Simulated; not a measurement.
# CHFGe (triplet): PBE, r2SCAN, PBE0, B3LYP, wB97M-V, B2PLYP over vertical spin and charge gaps, cc-pVDZ, part 2 of 3

Gaussian basis; cc-pVDZ, all electrons in the functionals, frozen cores in the correlation of double hybrids and RPA.

## Step 14: PBE0, charge 0, quintet

in.yaml reads:

```yaml
crystal:
  periodic: [false, false, false]
  atoms:
    - {symbol: F, position_ang: [0.000000, -0.178389, 2.174912]}
    - {symbol: C, position_ang: [0.000000, 0.564387, 1.112124]}
    - {symbol: Ge, position_ang: [0.000000, -0.066466, -0.735166]}
    - {symbol: H, position_ang: [0.000000, 1.427192, -1.264730]}
basis:
  gaussian: {orbitals: cc-pVDZ}
magnetization: {spin_polarized: true, initial_magnetization: 4}
hamiltonian: {xc: {name: PBE0}}
output: {forces: true, orbitals: {seedname: orbitals}}
```

Started as:

```bash
$ dft run in.yaml --threads 1 --pin off --events-out ev --progress --plain --max-ram 2560MiB --backend cpu
```

What it wrote:

```text
Functional definition: PBE0
  name "PBE0"
  cite "Adamo & Barone, J. Chem. Phys. 110, 6158 (1999) doi:10.1063/1.478522"
  cite "Perdew, Burke & Ernzerhof, Phys. Rev. Lett. 77, 3865 (1996) doi:10.1103/PhysRevLett.77.3865"
  parent pbe
  parameter a = 0.25
  parameter kappa = 0.804
  parameter beta = 0.06672455060314922
  exchange = (1 - a)*pbe_x(kappa = kappa, mu = beta*pi^2/3) + a*exact_x
  correlation = pbe_c(beta = beta)
632 factors; integrals over basis functions are off by at most 1.1e-3 eV
mean field evaluation 1: about -60267.5825 eV, gradient 1.5e1 eV
mean field evaluation 2: about -60267.6075 eV, gradient 1.7e1 eV
mean field evaluation 4: about -60269.1227 eV, gradient 2.1e0 eV
mean field evaluation 8: about -60269.2053 eV, gradient 1.3e-1 eV
mean field evaluation 16: about -60269.2057 eV, gradient 6.8e-4 eV
mean field -60269.20572470 eV, -2214.8524584479 hartree, gradient 3.2e-5 eV, S^2 6.006324; 0 other end points of the search recorded, 0 dependent functions left out
the calculation of the forces begins
reference -60269.20574494 eV, -2214.8524591918 hartree; 26, 22 occupied and 34, 38 virtual orbitals, 632 factors
Total energy: -60269.20574494 eV, -2214.8524591918 hartree
Atom 0 at     0.000000    -0.178389     2.174912 Å, force     0.000000    -0.747789     1.075514 eV/Å
Atom 1 at     0.000000     0.564387     1.112124 Å, force    -0.000000     0.536170     0.714946 eV/Å
Atom 2 at     0.000000    -0.066466    -0.735166 Å, force     0.000000     0.901993    -1.020054 eV/Å
Atom 3 at     0.000000     1.427192    -1.264730 Å, force     0.000000    -0.690374    -0.770405 eV/Å
Dipole moment:    -0.000000    -0.097419    -0.218941 e Å
```

Run time: 2.3 s. Hardware: 1 thread of AMD EPYC 7R13, shared host.

From the report: ⟨S²⟩ of the determinant 6.006 (pure quintet: 6.00).

From charge 0, triplet: +304.5 kJ/mol.

Orbitals, density, ELF and potential are computed afterwards from the orbital file.

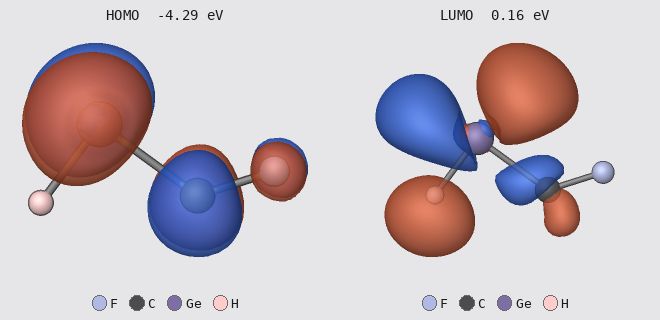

Frontier orbitals at PBE0/cc-pVDZ (alpha spin); each surface holds 70 % of the orbital's density, blue and red mark the sign.

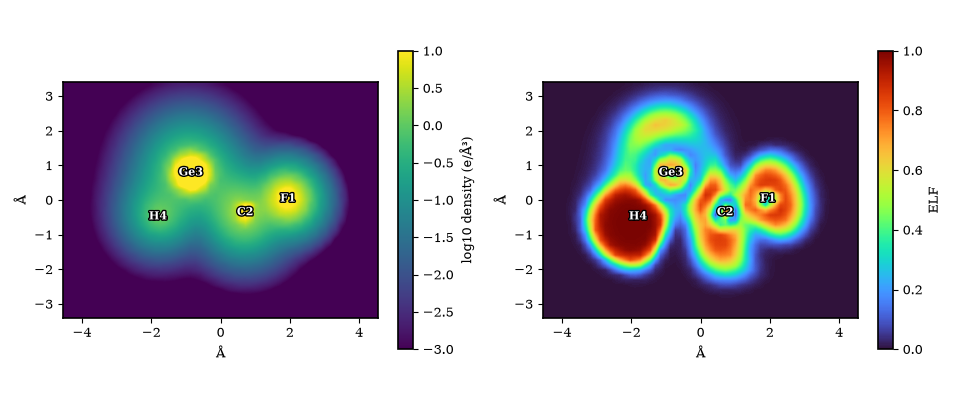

Density (left) and ELF (right) in a plane through or near 4 of the atoms.

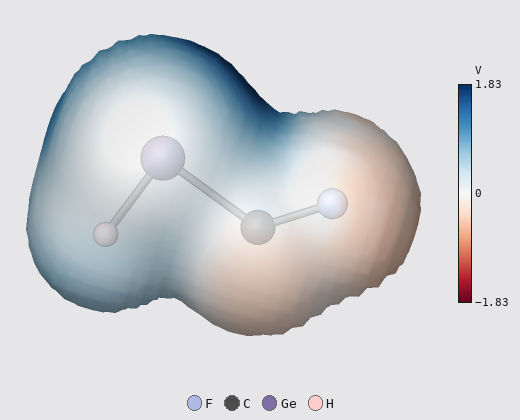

Electrostatic potential on the surface of density 0.002 e/bohr³; red is low, blue high. It runs from -0.50 V near F1 to 1.83 V near Ge3.

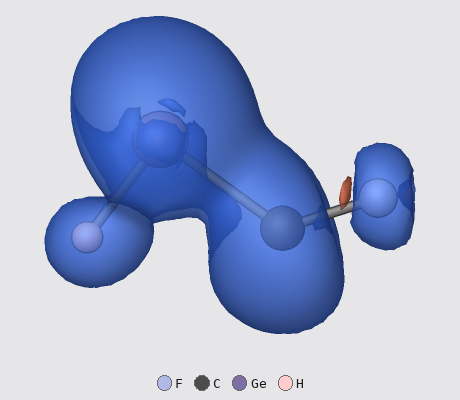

Spin density at ±0.05 e/Å³ (alpha excess blue, beta excess red).

## Step 15: PBE0, charge 1, doublet

in.yaml, as its differences from that of step 14:

```diff
@@ -9,4 +9,5 @@
   gaussian: {orbitals: cc-pVDZ}
-magnetization: {spin_polarized: true, initial_magnetization: 4}
+total_charge: 1
+magnetization: {spin_polarized: true, initial_magnetization: 1}
 hamiltonian: {xc: {name: PBE0}}
-output: {forces: true, orbitals: {seedname: orbitals}}
+output: {orbitals: {seedname: orbitals}}
```

The command is unchanged.

What it wrote (excerpt; [...] marks lines left out):

```text
Functional definition: PBE0
  name "PBE0"
  cite "Adamo & Barone, J. Chem. Phys. 110, 6158 (1999) doi:10.1063/1.478522"
  cite "Perdew, Burke & Ernzerhof, Phys. Rev. Lett. 77, 3865 (1996) doi:10.1103/PhysRevLett.77.3865"
  parent pbe
[...]
631 factors; integrals over basis functions are off by at most 1.1e-3 eV
[...]
mean field -60263.76528001 eV, -2214.6525257932 hartree, gradient 1.2e-5 eV, S^2 0.885051; 3 other end points of the search recorded, 0 dependent functions left out
reference -60263.76529895 eV, -2214.6525264891 hartree; 24, 23 occupied and 36, 37 virtual orbitals, 631 factors
Total energy: -60263.76529895 eV, -2214.6525264891 hartree
```

It took 3.6 s on 1 thread of AMD EPYC 7R13, shared host.

From the report: ⟨S²⟩ of the determinant 0.885 (pure doublet: 0.75).

From charge 0, triplet: +829.4 kJ/mol.

## Step 16: PBE0, charge 1, quartet

in.yaml, as its differences from that of step 15:

```diff
@@ -10,3 +10,3 @@
 total_charge: 1
-magnetization: {spin_polarized: true, initial_magnetization: 1}
+magnetization: {spin_polarized: true, initial_magnetization: 3}
 hamiltonian: {xc: {name: PBE0}}
```

The command is unchanged.

What it wrote (excerpt; [...] marks lines left out):

```text
Functional definition: PBE0
  name "PBE0"
  cite "Adamo & Barone, J. Chem. Phys. 110, 6158 (1999) doi:10.1063/1.478522"
  cite "Perdew, Burke & Ernzerhof, Phys. Rev. Lett. 77, 3865 (1996) doi:10.1103/PhysRevLett.77.3865"
  parent pbe
[...]
631 factors; integrals over basis functions are off by at most 1.1e-3 eV
[...]
mean field -60262.57596097 eV, -2214.6088191246 hartree, gradient 5.4e-5 eV, S^2 3.757852; 0 other end points of the search recorded, 0 dependent functions left out
reference -60262.57598215 eV, -2214.6088199029 hartree; 25, 22 occupied and 35, 38 virtual orbitals, 631 factors
Total energy: -60262.57598215 eV, -2214.6088199029 hartree
```

Wall time 1.9 s (1 thread of AMD EPYC 7R13, shared host).

From the report: ⟨S²⟩ of the determinant 3.758 (pure quartet: 3.75).

From charge 0, triplet: +944.1 kJ/mol.

## Step 17: B3LYP, charge 0, triplet

in.yaml, as its differences from that of step 16:

```diff
@@ -9,5 +9,3 @@
   gaussian: {orbitals: cc-pVDZ}
-total_charge: 1
-magnetization: {spin_polarized: true, initial_magnetization: 3}
-hamiltonian: {xc: {name: PBE0}}
-output: {orbitals: {seedname: orbitals}}
+magnetization: {spin_polarized: true, initial_magnetization: 2}
+hamiltonian: {xc: {name: B3LYP}}
```

Launched as before.

What it wrote (excerpt; [...] marks lines left out):

```text
Functional definition: B3LYP
  name "B3LYP"
  cite "Stephens, Devlin, Chabalowski & Frisch, J. Phys. Chem. 98, 11623 (1994) doi:10.1021/j100096a001"
  cite "Becke, Phys. Rev. A 38, 3098 (1988) doi:10.1103/PhysRevA.38.3098"
  cite "Lee, Yang & Parr, Phys. Rev. B 37, 785 (1988) doi:10.1103/PhysRevB.37.785"
  cite "Vosko, Wilk & Nusair, Can. J. Phys. 58, 1200 (1980) doi:10.1139/p80-159"
[...]
632 factors; integrals over basis functions are off by at most 1.1e-3 eV
[...]
mean field -60284.65726900 eV, -2215.4202922274 hartree, gradient 7.9e-5 eV, S^2 2.005600; 1 other end points of the search recorded, 0 dependent functions left out
reference -60284.65744267 eV, -2215.4202986096 hartree; 25, 23 occupied and 35, 37 virtual orbitals, 632 factors
Total energy: -60284.65744267 eV, -2215.4202986096 hartree
```

It took 1.9 s on 1 thread of AMD EPYC 7R13, shared host.

From the report: ⟨S²⟩ of the determinant 2.006 (pure triplet: 2.00).

## Step 18: B3LYP, charge 0, singlet

in.yaml, as its differences from that of step 17:

```diff
@@ -9,3 +9,3 @@
   gaussian: {orbitals: cc-pVDZ}
-magnetization: {spin_polarized: true, initial_magnetization: 2}
+magnetization: {spin_polarized: true, initial_magnetization: 0}
 hamiltonian: {xc: {name: B3LYP}}
```

Launched as before.

What it wrote (excerpt; [...] marks lines left out):

```text
Functional definition: B3LYP
  name "B3LYP"
  cite "Stephens, Devlin, Chabalowski & Frisch, J. Phys. Chem. 98, 11623 (1994) doi:10.1021/j100096a001"
  cite "Becke, Phys. Rev. A 38, 3098 (1988) doi:10.1103/PhysRevA.38.3098"
  cite "Lee, Yang & Parr, Phys. Rev. B 37, 785 (1988) doi:10.1103/PhysRevB.37.785"
  cite "Vosko, Wilk & Nusair, Can. J. Phys. 58, 1200 (1980) doi:10.1139/p80-159"
[...]
632 factors; integrals over basis functions are off by at most 1.1e-3 eV
[...]
mean field -60284.55764370 eV, -2215.4166310651 hartree, gradient 3.8e-6 eV, S^2 0.870672; 7 other end points of the search recorded, 0 dependent functions left out
reference -60284.55781805 eV, -2215.4166374724 hartree; 24, 24 occupied and 36, 36 virtual orbitals, 632 factors
Total energy: -60284.55781805 eV, -2215.4166374724 hartree
```

Wall time 11 s (1 thread of AMD EPYC 7R13, shared host).

From the report: ⟨S²⟩ of the determinant 0.871 (pure singlet: 0.00). The determinant of B3LYP (⟨S²⟩ 0.87) is far from a pure spin state, so its energy mixes those of several spin states; that is harmless only where they are near-degenerate.

From charge 0, triplet: +9.6 kJ/mol.

## Step 19: B3LYP, charge 0, quintet

in.yaml, as its differences from that of step 18:

```diff
@@ -9,3 +9,3 @@
   gaussian: {orbitals: cc-pVDZ}
-magnetization: {spin_polarized: true, initial_magnetization: 0}
+magnetization: {spin_polarized: true, initial_magnetization: 4}
 hamiltonian: {xc: {name: B3LYP}}
```

Launched as before.

What it wrote (excerpt; [...] marks lines left out):

```text
Functional definition: B3LYP
  name "B3LYP"
  cite "Stephens, Devlin, Chabalowski & Frisch, J. Phys. Chem. 98, 11623 (1994) doi:10.1021/j100096a001"
  cite "Becke, Phys. Rev. A 38, 3098 (1988) doi:10.1103/PhysRevA.38.3098"
  cite "Lee, Yang & Parr, Phys. Rev. B 37, 785 (1988) doi:10.1103/PhysRevB.37.785"
  cite "Vosko, Wilk & Nusair, Can. J. Phys. 58, 1200 (1980) doi:10.1139/p80-159"
[...]
632 factors; integrals over basis functions are off by at most 1.1e-3 eV
[...]
mean field -60281.19262160 eV, -2215.2929687839 hartree, gradient 3.0e-5 eV, S^2 6.005814; 0 other end points of the search recorded, 0 dependent functions left out
reference -60281.19279574 eV, -2215.2929751833 hartree; 26, 22 occupied and 34, 38 virtual orbitals, 632 factors
Total energy: -60281.19279574 eV, -2215.2929751833 hartree
```

Run time: 1.8 s. Hardware: 1 thread of AMD EPYC 7R13, shared host.

From the report: ⟨S²⟩ of the determinant 6.006 (pure quintet: 6.00).

From charge 0, triplet: +334.3 kJ/mol.

## Step 20: B3LYP, charge 1, doublet

in.yaml, as its differences from that of step 19:

```diff
@@ -9,3 +9,4 @@
   gaussian: {orbitals: cc-pVDZ}
-magnetization: {spin_polarized: true, initial_magnetization: 4}
+total_charge: 1
+magnetization: {spin_polarized: true, initial_magnetization: 1}
 hamiltonian: {xc: {name: B3LYP}}
```

The command is unchanged.

What it wrote (excerpt; [...] marks lines left out):

```text
Functional definition: B3LYP
  name "B3LYP"
  cite "Stephens, Devlin, Chabalowski & Frisch, J. Phys. Chem. 98, 11623 (1994) doi:10.1021/j100096a001"
  cite "Becke, Phys. Rev. A 38, 3098 (1988) doi:10.1103/PhysRevA.38.3098"
  cite "Lee, Yang & Parr, Phys. Rev. B 37, 785 (1988) doi:10.1103/PhysRevB.37.785"
  cite "Vosko, Wilk & Nusair, Can. J. Phys. 58, 1200 (1980) doi:10.1139/p80-159"
[...]
631 factors; integrals over basis functions are off by at most 1.1e-3 eV
[...]
mean field -60276.11600344 eV, -2215.1064065077 hartree, gradient 8.6e-6 eV, S^2 0.808874; 3 other end points of the search recorded, 0 dependent functions left out
reference -60276.11617770 eV, -2215.1064129116 hartree; 24, 23 occupied and 36, 37 virtual orbitals, 631 factors
Total energy: -60276.11617770 eV, -2215.1064129116 hartree
```

It took 3.4 s on 1 thread of AMD EPYC 7R13, shared host.

From the report: ⟨S²⟩ of the determinant 0.809 (pure doublet: 0.75).

From charge 0, triplet: +824.1 kJ/mol.

## Step 21: B3LYP, charge 1, quartet

in.yaml, as its differences from that of step 20:

```diff
@@ -10,3 +10,3 @@
 total_charge: 1
-magnetization: {spin_polarized: true, initial_magnetization: 1}
+magnetization: {spin_polarized: true, initial_magnetization: 3}
 hamiltonian: {xc: {name: B3LYP}}
```

The command is unchanged.

What it wrote (excerpt; [...] marks lines left out):

```text
Functional definition: B3LYP
  name "B3LYP"
  cite "Stephens, Devlin, Chabalowski & Frisch, J. Phys. Chem. 98, 11623 (1994) doi:10.1021/j100096a001"
  cite "Becke, Phys. Rev. A 38, 3098 (1988) doi:10.1103/PhysRevA.38.3098"
  cite "Lee, Yang & Parr, Phys. Rev. B 37, 785 (1988) doi:10.1103/PhysRevB.37.785"
  cite "Vosko, Wilk & Nusair, Can. J. Phys. 58, 1200 (1980) doi:10.1139/p80-159"
[...]
631 factors; integrals over basis functions are off by at most 1.1e-3 eV
[...]
mean field -60274.73132041 eV, -2215.0555203448 hartree, gradient 4.6e-5 eV, S^2 3.757026; 0 other end points of the search recorded, 0 dependent functions left out
reference -60274.73149687 eV, -2215.0555268296 hartree; 25, 22 occupied and 35, 38 virtual orbitals, 631 factors
Total energy: -60274.73149687 eV, -2215.0555268296 hartree
```

It took 1.8 s on 1 thread of AMD EPYC 7R13, shared host.

From the report: ⟨S²⟩ of the determinant 3.757 (pure quartet: 3.75).

From charge 0, triplet: +957.7 kJ/mol.

## Step 22: wB97M-V, charge 0, triplet

in.yaml, as its differences from that of step 21:

```diff
@@ -9,4 +9,4 @@
   gaussian: {orbitals: cc-pVDZ}
-total_charge: 1
-magnetization: {spin_polarized: true, initial_magnetization: 3}
-hamiltonian: {xc: {name: B3LYP}}
+magnetization: {spin_polarized: true, initial_magnetization: 2}
+hamiltonian: {xc: {name: wB97M-V}}
+output: {forces: true, orbitals: {seedname: orbitals}}
```

Launched as before.

What it wrote:

```text
Functional definition: wB97M-V
  name "wB97M-V"
  cite "Mardirossian & Head-Gordon, J. Chem. Phys. 144, 214110 (2016) doi:10.1063/1.4952647"
  cite "Becke, J. Chem. Phys. 107, 8554 (1997) doi:10.1063/1.475007"
  cite "Vydrov & Van Voorhis, J. Chem. Phys. 133, 244103 (2010) doi:10.1063/1.3521275"
  # Of w^i u^j: cxij and so on, Table III.
  parameter omega = 0.3/bohr
  parameter cx = 0.15
  parameter cx01 = 1.007
  parameter cx10 = 0.259
  parameter css00 = 0.443
  parameter css04 = -1.437
  parameter css10 = -4.535
  parameter css20 = -3.390
  parameter css43 = 4.278
  parameter cos00 = 1.000
  parameter cos10 = 1.358
  parameter cos20 = 2.924
  parameter cos21 = -8.812
  parameter cos60 = -1.390
  parameter cos61 = 9.142
  parameter b = 6.0
  parameter c = 0.01
  gx(w, u) = 1 - cx + cx01*u + cx10*w
  gss(w, u) = css00 + css04*u^4 + css10*w + css20*w^2 + css43*w^4*u^3
  gos(w, u) = cos00 + cos10*w + (cos20 + cos21*u)*w^2 + (cos60 + cos61*u)*w^6
  exchange = spin_sum(e_x_unif_sr(omega)*gx(b97_w, b97_u_x)) + cx*exact_x_sr(omega) + exact_x_lr(omega)
  correlation = spin_sum(e_c_pw_mod_same_spin*gss(b97_w, b97_u_same))
      + integral(e_c_pw_mod_opposite_spin*gos(b97_w_opposite, b97_u_opposite)) + vv10(b, c)
632 factors; integrals over basis functions are off by at most 1.1e-3 eV
161 factors; integrals over basis functions are off by at most 4.8e-6 eV
mean field evaluation 1: about -60278.4097 eV, gradient 1.0e1 eV
mean field evaluation 2: about -60278.7969 eV, gradient 7.2e0 eV
mean field evaluation 4: about -60279.0178 eV, gradient 7.4e-1 eV
mean field evaluation 8: about -60279.0720 eV, gradient 1.3e-1 eV
mean field evaluation 16: about -60279.0736 eV, gradient 7.7e-4 eV
mean field -60279.07356730 eV, -2215.2150949748 hartree, gradient 2.3e-5 eV, S^2 2.005296; 1 other end points of the search recorded, 0 dependent functions left out
the calculation of the forces begins
reference -60279.07359622 eV, -2215.2150960374 hartree; 25, 23 occupied and 35, 37 virtual orbitals, 632 factors
Total energy: -60279.07359622 eV, -2215.2150960374 hartree
Atom 0 at     0.000000    -0.178389     2.174912 Å, force    -0.000000    -0.267590     0.324112 eV/Å
Atom 1 at     0.000000     0.564387     1.112124 Å, force    -0.000000     0.306880    -0.292164 eV/Å
Atom 2 at     0.000000    -0.066466    -0.735166 Å, force     0.000000    -0.019393    -0.044878 eV/Å
Atom 3 at     0.000000     1.427192    -1.264730 Å, force     0.000000    -0.019897     0.012930 eV/Å
Dipole moment:    -0.000000    -0.066574    -0.061152 e Å
```

It took 8.5 s on 1 thread of AMD EPYC 7R13, shared host; peak memory 0.28 GiB.

From the report: ⟨S²⟩ of the determinant 2.005 (pure triplet: 2.00).

## Step 23: wB97M-V, charge 0, singlet

in.yaml, as its differences from that of step 22:

```diff
@@ -9,3 +9,3 @@
   gaussian: {orbitals: cc-pVDZ}
-magnetization: {spin_polarized: true, initial_magnetization: 2}
+magnetization: {spin_polarized: true, initial_magnetization: 0}
 hamiltonian: {xc: {name: wB97M-V}}
```

Launched as before.

What it wrote:

```text
Functional definition: wB97M-V
  name "wB97M-V"
  cite "Mardirossian & Head-Gordon, J. Chem. Phys. 144, 214110 (2016) doi:10.1063/1.4952647"
  cite "Becke, J. Chem. Phys. 107, 8554 (1997) doi:10.1063/1.475007"
  cite "Vydrov & Van Voorhis, J. Chem. Phys. 133, 244103 (2010) doi:10.1063/1.3521275"
  # Of w^i u^j: cxij and so on, Table III.
  parameter omega = 0.3/bohr
  parameter cx = 0.15
  parameter cx01 = 1.007
  parameter cx10 = 0.259
  parameter css00 = 0.443
  parameter css04 = -1.437
  parameter css10 = -4.535
  parameter css20 = -3.390
  parameter css43 = 4.278
  parameter cos00 = 1.000
  parameter cos10 = 1.358
  parameter cos20 = 2.924
  parameter cos21 = -8.812
  parameter cos60 = -1.390
  parameter cos61 = 9.142
  parameter b = 6.0
  parameter c = 0.01
  gx(w, u) = 1 - cx + cx01*u + cx10*w
  gss(w, u) = css00 + css04*u^4 + css10*w + css20*w^2 + css43*w^4*u^3
  gos(w, u) = cos00 + cos10*w + (cos20 + cos21*u)*w^2 + (cos60 + cos61*u)*w^6
  exchange = spin_sum(e_x_unif_sr(omega)*gx(b97_w, b97_u_x)) + cx*exact_x_sr(omega) + exact_x_lr(omega)
  correlation = spin_sum(e_c_pw_mod_same_spin*gss(b97_w, b97_u_same))
      + integral(e_c_pw_mod_opposite_spin*gos(b97_w_opposite, b97_u_opposite)) + vv10(b, c)
632 factors; integrals over basis functions are off by at most 1.1e-3 eV
161 factors; integrals over basis functions are off by at most 4.8e-6 eV
mean field evaluation 1: about -60277.9988 eV, gradient 1.1e1 eV
mean field evaluation 2: about -60278.2045 eV, gradient 1.0e1 eV
mean field evaluation 4: about -60278.5429 eV, gradient 6.4e-1 eV
mean field evaluation 8: about -60278.5796 eV, gradient 1.6e-1 eV
mean field evaluation 16: about -60278.5817 eV, gradient 3.4e-4 eV
mean field evaluation 32: about -60278.8717 eV, gradient 1.9e-5 eV
mean field evaluation 64: about -60278.5815 eV, gradient 3.4e-2 eV
mean field evaluation 96: about -60277.9229 eV, gradient 3.5e0 eV
mean field -60278.87166544 eV, -2215.2076752184 hartree, gradient 3.0e-7 eV, S^2 0.912865; 7 other end points of the search recorded, 0 dependent functions left out
the calculation of the forces begins
reference -60278.87169444 eV, -2215.2076762838 hartree; 24, 24 occupied and 36, 36 virtual orbitals, 632 factors
Total energy: -60278.87169444 eV, -2215.2076762838 hartree
Atom 0 at     0.000000    -0.178389     2.174912 Å, force     0.000000     0.270076     0.322046 eV/Å
Atom 1 at     0.000000     0.564387     1.112124 Å, force    -0.000000    -0.922681    -0.906001 eV/Å
Atom 2 at     0.000000    -0.066466    -0.735166 Å, force    -0.000000     0.794967     0.741641 eV/Å
Atom 3 at     0.000000     1.427192    -1.264730 Å, force     0.000000    -0.142362    -0.157686 eV/Å
Dipole moment:     0.000000    -0.101120    -0.082748 e Å
```

Wall time 36 s (1 thread of AMD EPYC 7R13, shared host); peak memory 0.29 GiB.

From the report: ⟨S²⟩ of the determinant 0.913 (pure singlet: 0.00). The determinant of wB97M-V (⟨S²⟩ 0.91) is far from a pure spin state, so its energy mixes those of several spin states; that is harmless only where they are near-degenerate.

From charge 0, triplet: +19.5 kJ/mol.

## Step 24: wB97M-V, charge 0, quintet

in.yaml, as its differences from that of step 23:

```diff
@@ -9,3 +9,3 @@
   gaussian: {orbitals: cc-pVDZ}
-magnetization: {spin_polarized: true, initial_magnetization: 0}
+magnetization: {spin_polarized: true, initial_magnetization: 4}
 hamiltonian: {xc: {name: wB97M-V}}
```

Launched as before.

What it wrote:

```text
Functional definition: wB97M-V
  name "wB97M-V"
  cite "Mardirossian & Head-Gordon, J. Chem. Phys. 144, 214110 (2016) doi:10.1063/1.4952647"
  cite "Becke, J. Chem. Phys. 107, 8554 (1997) doi:10.1063/1.475007"
  cite "Vydrov & Van Voorhis, J. Chem. Phys. 133, 244103 (2010) doi:10.1063/1.3521275"
  # Of w^i u^j: cxij and so on, Table III.
  parameter omega = 0.3/bohr
  parameter cx = 0.15
  parameter cx01 = 1.007
  parameter cx10 = 0.259
  parameter css00 = 0.443
  parameter css04 = -1.437
  parameter css10 = -4.535
  parameter css20 = -3.390
  parameter css43 = 4.278
  parameter cos00 = 1.000
  parameter cos10 = 1.358
  parameter cos20 = 2.924
  parameter cos21 = -8.812
  parameter cos60 = -1.390
  parameter cos61 = 9.142
  parameter b = 6.0
  parameter c = 0.01
  gx(w, u) = 1 - cx + cx01*u + cx10*w
  gss(w, u) = css00 + css04*u^4 + css10*w + css20*w^2 + css43*w^4*u^3
  gos(w, u) = cos00 + cos10*w + (cos20 + cos21*u)*w^2 + (cos60 + cos61*u)*w^6
  exchange = spin_sum(e_x_unif_sr(omega)*gx(b97_w, b97_u_x)) + cx*exact_x_sr(omega) + exact_x_lr(omega)
  correlation = spin_sum(e_c_pw_mod_same_spin*gss(b97_w, b97_u_same))
      + integral(e_c_pw_mod_opposite_spin*gos(b97_w_opposite, b97_u_opposite)) + vv10(b, c)
632 factors; integrals over basis functions are off by at most 1.1e-3 eV
161 factors; integrals over basis functions are off by at most 4.8e-6 eV
mean field evaluation 1: about -60274.5593 eV, gradient 1.1e1 eV
mean field evaluation 2: about -60275.3928 eV, gradient 6.0e0 eV
mean field evaluation 4: about -60275.6541 eV, gradient 1.4e0 eV
mean field evaluation 8: about -60275.7206 eV, gradient 1.1e-1 eV
mean field evaluation 16: about -60275.7214 eV, gradient 4.2e-4 eV
mean field -60275.72144568 eV, -2215.0919067775 hartree, gradient 3.0e-5 eV, S^2 6.004944; 0 other end points of the search recorded, 0 dependent functions left out
the calculation of the forces begins
reference -60275.72147360 eV, -2215.0919078035 hartree; 26, 22 occupied and 34, 38 virtual orbitals, 632 factors
Total energy: -60275.72147360 eV, -2215.0919078035 hartree
Atom 0 at     0.000000    -0.178389     2.174912 Å, force    -0.000000    -0.877757     1.205146 eV/Å
Atom 1 at     0.000000     0.564387     1.112124 Å, force     0.000000     0.696105     0.601812 eV/Å
Atom 2 at     0.000000    -0.066466    -0.735166 Å, force     0.000000     0.937533    -1.061865 eV/Å
Atom 3 at     0.000000     1.427192    -1.264730 Å, force     0.000000    -0.755881    -0.745093 eV/Å
Dipole moment:    -0.000000    -0.116617    -0.236426 e Å
```

Run time: 7.5 s. Hardware: 1 thread of AMD EPYC 7R13, shared host; peak memory 0.28 GiB.

From the report: ⟨S²⟩ of the determinant 6.005 (pure quintet: 6.00).

From charge 0, triplet: +323.4 kJ/mol.

(Continued in part 3 of 3.)
